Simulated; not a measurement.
# BGeC (quartet): PBE, r2SCAN, PBE0, B3LYP over vertical spin and charge gaps and displaced geometries, cc-pVDZ, part 2 of 3

Gaussian basis; cc-pVDZ, all electrons in the functionals.

### Step 14. r2SCAN, displaced geometry v1

File in.yaml:

```yaml
crystal:
  periodic: [false, false, false]
  atoms:
    - {symbol: C, position_ang: [-0.015433, -0.009008, -1.587760]}
    - {symbol: B, position_ang: [-0.016266, -0.025151, -0.194413]}
    - {symbol: Ge, position_ang: [0.031698, 0.034159, 1.782173]}
basis:
  gaussian: {orbitals: cc-pVDZ}
magnetization: {spin_polarized: true, initial_magnetization: 3}
hamiltonian: {xc: {name: r2SCAN}}
output: {forces: true}
```

On the command line:

```sh
$ dft run in.yaml --threads 1 --pin off --events-out ev --progress --plain --max-ram 2393MiB
```

What it wrote:

```text
Functional definition: r2SCAN
  name "r2SCAN"
  cite "Furness, Kaplan, Ning, Perdew & Sun, J. Phys. Chem. Lett. 11, 8208 (2020) doi:10.1021/acs.jpclett.0c02405"
  cite "Furness, Kaplan, Ning, Perdew & Sun, J. Phys. Chem. Lett. 11, 9248 (2020) doi:10.1021/acs.jpclett.0c03077"
  parent r2scan
  parameter k0 = 0.174
  parameter k1 = 0.065
  parameter a1 = 4.9479
  exchange = r2scan_x(k0 = k0, k1 = k1, a1 = a1)
  correlation = r2scan_c
709 factors; their error is unknown
mean field evaluation 1: about -58210.5929 eV, gradient 3.6e1 eV
mean field evaluation 2: about -58062.4958 eV, gradient 9.7e1 eV
mean field evaluation 4: about -58221.0644 eV, gradient 1.0e1 eV
mean field evaluation 8: about -58221.8964 eV, gradient 3.5e-1 eV
mean field evaluation 16: about -58221.8865 eV, gradient 3.5e-3 eV
mean field evaluation 32: about -58221.8860 eV, gradient 2.3e-1 eV
mean field evaluation 64: about -58221.8872 eV, gradient 1.5e-2 eV
mean field evaluation 96: about -58221.6159 eV, gradient 5.3e0 eV
mean field evaluation 128: about -58221.5423 eV, gradient 4.0e-3 eV
mean field evaluation 160: about -58219.8648 eV, gradient 1.2e1 eV
mean field evaluation 192: about -58221.6796 eV, gradient 7.1e-1 eV
mean field -58221.88757931 eV, -2139.6149043269 hartree, gradient 1.8e-10 eV, S^2 3.885759; 15 other end points of the search recorded, 0 dependent functions left out
the calculation of the forces begins
reference -58221.88758806 eV, -2139.6149046486 hartree; 23, 20 occupied and 32, 35 virtual orbitals, 709 factors
Total energy: -58221.88758806 eV, -2139.6149046486 hartree
Atom 0 at    -0.015433    -0.009008    -1.587760 Å, force    -0.005922     0.007654    -1.658821 eV/Å
Atom 1 at    -0.016266    -0.025151    -0.194413 Å, force    -0.002298    -0.015693     1.119259 eV/Å
Atom 2 at     0.031698     0.034159     1.782173 Å, force     0.008220     0.008038     0.539562 eV/Å
Dipole moment:     0.000858     0.000802     0.059783 e Å
```

Wall time 2.2 min (1 thread of Arm Neoverse V1, shared host).

From the report: ⟨S²⟩ of the determinant 3.886 (pure quartet: 3.75).

From charge 0, quartet: +0.6 kcal/mol.

### Step 15. r2SCAN, displaced geometry v2

File in.yaml:

```yaml
crystal:
  periodic: [false, false, false]
  atoms:
    - {symbol: C, position_ang: [0.084376, 0.005225, -1.614402]}
    - {symbol: B, position_ang: [-0.080498, 0.013599, -0.198309]}
    - {symbol: Ge, position_ang: [-0.003878, -0.018825, 1.812711]}
basis:
  gaussian: {orbitals: cc-pVDZ}
magnetization: {spin_polarized: true, initial_magnetization: 3}
hamiltonian: {xc: {name: r2SCAN}}
output: {forces: true}
```

Launched as before.

What it wrote:

```text
Functional definition: r2SCAN
  name "r2SCAN"
  cite "Furness, Kaplan, Ning, Perdew & Sun, J. Phys. Chem. Lett. 11, 8208 (2020) doi:10.1021/acs.jpclett.0c02405"
  cite "Furness, Kaplan, Ning, Perdew & Sun, J. Phys. Chem. Lett. 11, 9248 (2020) doi:10.1021/acs.jpclett.0c03077"
  parent r2scan
  parameter k0 = 0.174
  parameter k1 = 0.065
  parameter a1 = 4.9479
  exchange = r2scan_x(k0 = k0, k1 = k1, a1 = a1)
  correlation = r2scan_c
709 factors; their error is unknown
mean field evaluation 1: about -58210.7383 eV, gradient 3.5e1 eV
mean field evaluation 2: about -58076.5420 eV, gradient 9.7e1 eV
mean field evaluation 4: about -58219.1008 eV, gradient 1.9e1 eV
mean field evaluation 8: about -58221.9055 eV, gradient 8.1e-1 eV
mean field evaluation 16: about -58221.9117 eV, gradient 7.6e-3 eV
mean field evaluation 32: about -58221.9118 eV, gradient 5.8e-2 eV
mean field evaluation 64: about -58221.9230 eV, gradient 4.3e-9 eV
mean field evaluation 96: about -58221.9117 eV, gradient 6.5e-2 eV
mean field evaluation 128: about -58221.9229 eV, gradient 6.3e-2 eV
mean field evaluation 160: about -58221.4900 eV, gradient 3.7e0 eV
mean field -58221.92296681 eV, -2139.6162047934 hartree, gradient 3.1e-9 eV, S^2 3.914906; 15 other end points of the search recorded, 0 dependent functions left out
the calculation of the forces begins
reference -58221.92297563 eV, -2139.6162051176 hartree; 23, 20 occupied and 32, 35 virtual orbitals, 709 factors
Total energy: -58221.92297563 eV, -2139.6162051176 hartree
Atom 0 at     0.084376     0.005225    -1.614402 Å, force    -0.003511     0.003683    -0.297702 eV/Å
Atom 1 at    -0.080498     0.013599    -0.198309 Å, force     0.031361    -0.007927     0.323197 eV/Å
Atom 2 at    -0.003878    -0.018825     1.812711 Å, force    -0.027851     0.004244    -0.025495 eV/Å
Dipole moment:    -0.001495    -0.000834     0.097956 e Å
```

Run time: 77 s. Hardware: 1 thread of Arm Neoverse V1, shared host.

From the report: ⟨S²⟩ of the determinant 3.915 (pure quartet: 3.75).

From charge 0, quartet: -0.2 kcal/mol.

### Step 16. PBE0, charge 0, quartet

File in.yaml:

```yaml
crystal:
  periodic: [false, false, false]
  atoms:
    - {symbol: C, position_ang: [0.000000, 0.000000, -1.609400]}
    - {symbol: B, position_ang: [0.000000, 0.000000, -0.204900]}
    - {symbol: Ge, position_ang: [0.000000, 0.000000, 1.814300]}
basis:
  gaussian: {orbitals: cc-pVDZ}
magnetization: {spin_polarized: true, initial_magnetization: 3}
hamiltonian: {xc: {name: PBE0}}
output: {orbitals: {seedname: orbitals}}
```

The command is unchanged.

What it wrote (excerpt; [...] marks lines left out):

```text
Functional definition: PBE0
  name "PBE0"
  cite "Adamo & Barone, J. Chem. Phys. 110, 6158 (1999) doi:10.1063/1.478522"
  cite "Perdew, Burke & Ernzerhof, Phys. Rev. Lett. 77, 3865 (1996) doi:10.1103/PhysRevLett.77.3865"
  parent pbe
[...]
595 factors; integrals over basis functions are off by at most 1.4e-3 eV
[...]
mean field -58213.74276210 eV, -2139.3155878153 hartree, gradient 1.4e-5 eV, S^2 3.855176; 4 other end points of the search recorded, 0 dependent functions left out
reference -58213.74278231 eV, -2139.3155885578 hartree; 23, 20 occupied and 32, 35 virtual orbitals, 595 factors
Total energy: -58213.74278231 eV, -2139.3155885578 hartree
```

Wall time 4.3 s (1 thread of Arm Neoverse V1, shared host).

From the report: ⟨S²⟩ of the determinant 3.855 (pure quartet: 3.75).

### Step 17. PBE0, charge 0, doublet

Changes to in.yaml since step 16:

```diff
@@ -8,3 +8,3 @@
   gaussian: {orbitals: cc-pVDZ}
-magnetization: {spin_polarized: true, initial_magnetization: 3}
+magnetization: {spin_polarized: true, initial_magnetization: 1}
 hamiltonian: {xc: {name: PBE0}}
```

Same command.

What it wrote (excerpt; [...] marks lines left out):

```text
Functional definition: PBE0
  name "PBE0"
  cite "Adamo & Barone, J. Chem. Phys. 110, 6158 (1999) doi:10.1063/1.478522"
  cite "Perdew, Burke & Ernzerhof, Phys. Rev. Lett. 77, 3865 (1996) doi:10.1103/PhysRevLett.77.3865"
  parent pbe
[...]
595 factors; integrals over basis functions are off by at most 1.4e-3 eV
[...]
mean field -58214.55596144 eV, -2139.3454723398 hartree, gradient 4.3e-5 eV, S^2 1.556024; 5 other end points of the search recorded, 0 dependent functions left out
reference -58214.55598024 eV, -2139.3454730306 hartree; 22, 21 occupied and 33, 34 virtual orbitals, 595 factors
Total energy: -58214.55598024 eV, -2139.3454730306 hartree
```

Wall time 7.5 s (1 thread of Arm Neoverse V1, shared host).

From the report: ⟨S²⟩ of the determinant 1.556 (pure doublet: 0.75). The determinant of PBE0 (⟨S²⟩ 1.56) is far from a pure spin state, so its energy mixes those of several spin states; that is harmless only where they are near-degenerate.

From charge 0, quartet: -18.8 kcal/mol.

### Step 18. PBE0, charge 0, sextet

Changes to in.yaml since step 17:

```diff
@@ -8,3 +8,3 @@
   gaussian: {orbitals: cc-pVDZ}
-magnetization: {spin_polarized: true, initial_magnetization: 1}
+magnetization: {spin_polarized: true, initial_magnetization: 5}
 hamiltonian: {xc: {name: PBE0}}
```

The command is unchanged.

What it wrote (excerpt; [...] marks lines left out):

```text
Functional definition: PBE0
  name "PBE0"
  cite "Adamo & Barone, J. Chem. Phys. 110, 6158 (1999) doi:10.1063/1.478522"
  cite "Perdew, Burke & Ernzerhof, Phys. Rev. Lett. 77, 3865 (1996) doi:10.1103/PhysRevLett.77.3865"
  parent pbe
[...]
595 factors; integrals over basis functions are off by at most 1.4e-3 eV
[...]
mean field -58212.40968155 eV, -2139.2665980084 hartree, gradient 2.0e-5 eV, S^2 8.754218; 3 other end points of the search recorded, 0 dependent functions left out
reference -58212.40970351 eV, -2139.2665988156 hartree; 24, 19 occupied and 31, 36 virtual orbitals, 595 factors
Total energy: -58212.40970351 eV, -2139.2665988156 hartree
```

It took 3.7 s on 1 thread of Arm Neoverse V1, shared host.

From the report: ⟨S²⟩ of the determinant 8.754 (pure sextet: 8.75).

From charge 0, quartet: +30.7 kcal/mol.

### Step 19. PBE0, charge 1, triplet

Changes to in.yaml since step 18:

```diff
@@ -8,3 +8,4 @@
   gaussian: {orbitals: cc-pVDZ}
-magnetization: {spin_polarized: true, initial_magnetization: 5}
+total_charge: 1
+magnetization: {spin_polarized: true, initial_magnetization: 2}
 hamiltonian: {xc: {name: PBE0}}
```

Launched as before.

What it wrote (excerpt; [...] marks lines left out):

```text
Functional definition: PBE0
  name "PBE0"
  cite "Adamo & Barone, J. Chem. Phys. 110, 6158 (1999) doi:10.1063/1.478522"
  cite "Perdew, Burke & Ernzerhof, Phys. Rev. Lett. 77, 3865 (1996) doi:10.1103/PhysRevLett.77.3865"
  parent pbe
[...]
595 factors; integrals over basis functions are off by at most 1.4e-3 eV
[...]
mean field -58205.95531186 eV, -2139.0294042972 hartree, gradient 3.6e-5 eV, S^2 2.291424; 4 other end points of the search recorded, 0 dependent functions left out
reference -58205.95533414 eV, -2139.0294051162 hartree; 22, 20 occupied and 33, 35 virtual orbitals, 595 factors
Total energy: -58205.95533414 eV, -2139.0294051162 hartree
```

It took 4.2 s on 1 thread of Arm Neoverse V1, shared host.

From the report: ⟨S²⟩ of the determinant 2.291 (pure triplet: 2.00).

From charge 0, quartet: +179.6 kcal/mol.

Orbitals, density, ELF and potential are computed afterwards from the orbital file.

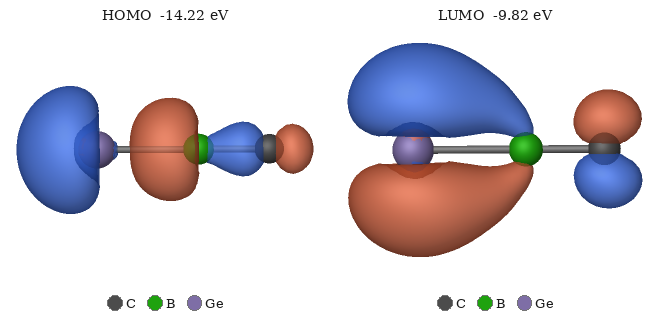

Frontier orbitals at PBE0/cc-pVDZ (alpha spin); each surface holds 70 % of the orbital's density, blue and red mark the sign.

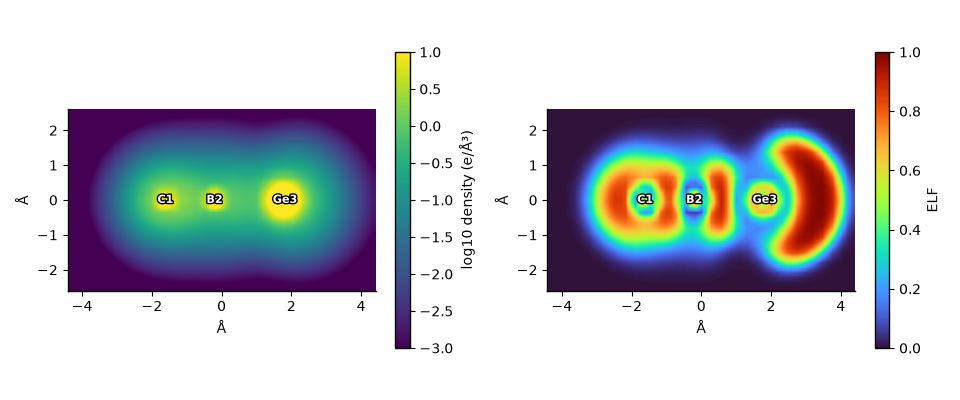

Density (left) and ELF (right) in a plane through or near 3 of the atoms.

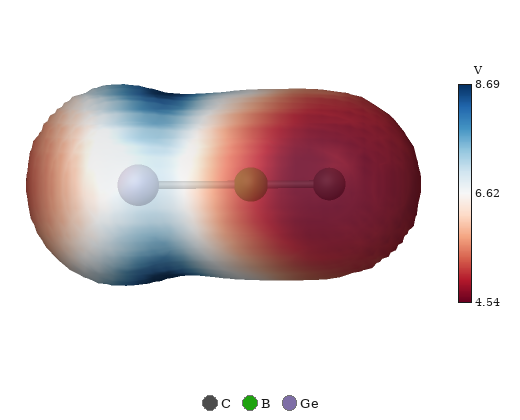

The potential that a unit positive charge feels on the 0.002 e/bohr³ surface, from 4.54 V near C1 to 8.69 V near Ge3.

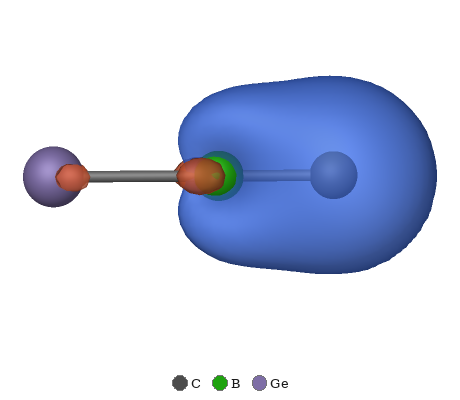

Spin density at ±0.06 e/Å³ (alpha excess blue, beta excess red).

### Step 20. PBE0, charge 1, quintet

Changes to in.yaml since step 19:

```diff
@@ -9,4 +9,4 @@
 total_charge: 1
-magnetization: {spin_polarized: true, initial_magnetization: 2}
+magnetization: {spin_polarized: true, initial_magnetization: 4}
 hamiltonian: {xc: {name: PBE0}}
-output: {orbitals: {seedname: orbitals}}
+output: {forces: true, orbitals: {seedname: orbitals}}
```

Launched as before.

What it wrote:

```text
Functional definition: PBE0
  name "PBE0"
  cite "Adamo & Barone, J. Chem. Phys. 110, 6158 (1999) doi:10.1063/1.478522"
  cite "Perdew, Burke & Ernzerhof, Phys. Rev. Lett. 77, 3865 (1996) doi:10.1103/PhysRevLett.77.3865"
  parent pbe
  parameter a = 0.25
  parameter kappa = 0.804
  parameter beta = 0.06672455060314922
  exchange = (1 - a)*pbe_x(kappa = kappa, mu = beta*pi^2/3) + a*exact_x
  correlation = pbe_c(beta = beta)
595 factors; integrals over basis functions are off by at most 1.4e-3 eV
mean field evaluation 1: about -58193.0291 eV, gradient 3.4e1 eV
mean field evaluation 2: about -58101.9144 eV, gradient 8.4e1 eV
mean field evaluation 4: about -58204.3814 eV, gradient 5.4e0 eV
mean field evaluation 8: about -58204.7439 eV, gradient 3.9e-1 eV
mean field evaluation 16: about -58204.7955 eV, gradient 6.9e-4 eV
mean field evaluation 32: about -58202.7063 eV, gradient 1.0e1 eV
mean field -58204.79550211 eV, -2138.9867820752 hartree, gradient 1.1e-6 eV, S^2 6.004259; 3 other end points of the search recorded, 0 dependent functions left out
the calculation of the forces begins
reference -58204.79552613 eV, -2138.9867829579 hartree; 23, 19 occupied and 32, 36 virtual orbitals, 595 factors
Total energy: -58204.79552613 eV, -2138.9867829579 hartree
Atom 0 at     0.000000     0.000000    -1.609400 Å, force     0.000000     0.000000    -3.831127 eV/Å
Atom 1 at     0.000000     0.000000    -0.204900 Å, force    -0.000000    -0.000000     2.221570 eV/Å
Atom 2 at     0.000000     0.000000     1.814300 Å, force    -0.000000    -0.000000     1.609556 eV/Å
Dipole moment:    -0.000000    -0.000000    -0.775966 e Å
```

Wall time 6.5 s (1 thread of Arm Neoverse V1, shared host).

From the report: ⟨S²⟩ of the determinant 6.004 (pure quintet: 6.00).

From charge 0, quartet: +206.3 kcal/mol.

### Step 21. PBE0, displaced geometry v1

File in.yaml:

```yaml
crystal:
  periodic: [false, false, false]
  atoms:
    - {symbol: C, position_ang: [-0.015433, -0.009008, -1.587760]}
    - {symbol: B, position_ang: [-0.016266, -0.025151, -0.194413]}
    - {symbol: Ge, position_ang: [0.031698, 0.034159, 1.782173]}
basis:
  gaussian: {orbitals: cc-pVDZ}
magnetization: {spin_polarized: true, initial_magnetization: 3}
hamiltonian: {xc: {name: PBE0}}
output: {forces: true, orbitals: {seedname: orbitals}}
```

Launched as before.

What it wrote:

```text
Functional definition: PBE0
  name "PBE0"
  cite "Adamo & Barone, J. Chem. Phys. 110, 6158 (1999) doi:10.1063/1.478522"
  cite "Perdew, Burke & Ernzerhof, Phys. Rev. Lett. 77, 3865 (1996) doi:10.1103/PhysRevLett.77.3865"
  parent pbe
  parameter a = 0.25
  parameter kappa = 0.804
  parameter beta = 0.06672455060314922
  exchange = (1 - a)*pbe_x(kappa = kappa, mu = beta*pi^2/3) + a*exact_x
  correlation = pbe_c(beta = beta)
595 factors; integrals over basis functions are off by at most 1.4e-3 eV
mean field evaluation 1: about -58204.5005 eV, gradient 3.2e1 eV
mean field evaluation 2: about -58140.7865 eV, gradient 7.4e1 eV
mean field evaluation 4: about -58212.1946 eV, gradient 1.2e1 eV
mean field evaluation 8: about -58213.5571 eV, gradient 5.8e-1 eV
mean field evaluation 16: about -58213.7167 eV, gradient 1.0e-2 eV
mean field evaluation 32: about -58213.7168 eV, gradient 9.0e-4 eV
mean field evaluation 64: about -58213.7176 eV, gradient 3.8e-8 eV
mean field evaluation 96: about -58213.7176 eV, gradient 5.7e-4 eV
mean field -58213.71760524 eV, -2139.3146633176 hartree, gradient 1.9e-10 eV, S^2 3.850061; 6 other end points of the search recorded, 0 dependent functions left out
the calculation of the forces begins
reference -58213.71762538 eV, -2139.3146640576 hartree; 23, 20 occupied and 32, 35 virtual orbitals, 595 factors
Total energy: -58213.71762538 eV, -2139.3146640576 hartree
Atom 0 at    -0.015433    -0.009008    -1.587760 Å, force    -0.005319     0.003215    -1.144258 eV/Å
Atom 1 at    -0.016266    -0.025151    -0.194413 Å, force    -0.007178    -0.016822     0.454853 eV/Å
Atom 2 at     0.031698     0.034159     1.782173 Å, force     0.012497     0.013607     0.689406 eV/Å
Dipole moment:     0.001148     0.000802     0.105693 e Å
```

Wall time 29 s (1 thread of Arm Neoverse V1, shared host).

From the report: ⟨S²⟩ of the determinant 3.850 (pure quartet: 3.75).

From charge 0, quartet: +0.6 kcal/mol.

### Step 22. PBE0, displaced geometry v2

File in.yaml:

```yaml
crystal:
  periodic: [false, false, false]
  atoms:
    - {symbol: C, position_ang: [0.084376, 0.005225, -1.614402]}
    - {symbol: B, position_ang: [-0.080498, 0.013599, -0.198309]}
    - {symbol: Ge, position_ang: [-0.003878, -0.018825, 1.812711]}
basis:
  gaussian: {orbitals: cc-pVDZ}
magnetization: {spin_polarized: true, initial_magnetization: 3}
hamiltonian: {xc: {name: PBE0}}
output: {forces: true, orbitals: {seedname: orbitals}}
```

The command is unchanged.

What it wrote:

```text
Functional definition: PBE0
  name "PBE0"
  cite "Adamo & Barone, J. Chem. Phys. 110, 6158 (1999) doi:10.1063/1.478522"
  cite "Perdew, Burke & Ernzerhof, Phys. Rev. Lett. 77, 3865 (1996) doi:10.1103/PhysRevLett.77.3865"
  parent pbe
  parameter a = 0.25
  parameter kappa = 0.804
  parameter beta = 0.06672455060314922
  exchange = (1 - a)*pbe_x(kappa = kappa, mu = beta*pi^2/3) + a*exact_x
  correlation = pbe_c(beta = beta)
595 factors; integrals over basis functions are off by at most 1.3e-3 eV
mean field evaluation 1: about -58204.9792 eV, gradient 3.1e1 eV
mean field evaluation 2: about -58141.3784 eV, gradient 7.4e1 eV
mean field evaluation 4: about -58212.3598 eV, gradient 1.1e1 eV
mean field evaluation 8: about -58213.4217 eV, gradient 2.7e-1 eV
mean field evaluation 16: about -58213.4542 eV, gradient 1.7e-2 eV
mean field evaluation 32: about -58213.7424 eV, gradient 2.1e-3 eV
mean field evaluation 64: about -58213.7347 eV, gradient 3.0e-1 eV
mean field -58213.74239842 eV, -2139.3155744501 hartree, gradient 2.9e-9 eV, S^2 3.870420; 6 other end points of the search recorded, 0 dependent functions left out
the calculation of the forces begins
reference -58213.74241875 eV, -2139.3155751972 hartree; 23, 20 occupied and 32, 35 virtual orbitals, 595 factors
Total energy: -58213.74241875 eV, -2139.3155751972 hartree
Atom 0 at     0.084376     0.005225    -1.614402 Å, force    -0.052851     0.005207     0.217974 eV/Å
Atom 1 at    -0.080498     0.013599    -0.198309 Å, force     0.067283    -0.005886    -0.346941 eV/Å
Atom 2 at    -0.003878    -0.018825     1.812711 Å, force    -0.014432     0.000679     0.128967 eV/Å
Dipole moment:    -0.006856    -0.000628     0.150181 e Å
```

Wall time 18 s (1 thread of Arm Neoverse V1, shared host).

From the report: ⟨S²⟩ of the determinant 3.870 (pure quartet: 3.75).

From charge 0, quartet: 0.0 kcal/mol.

(Continued in part 3 of 3.)
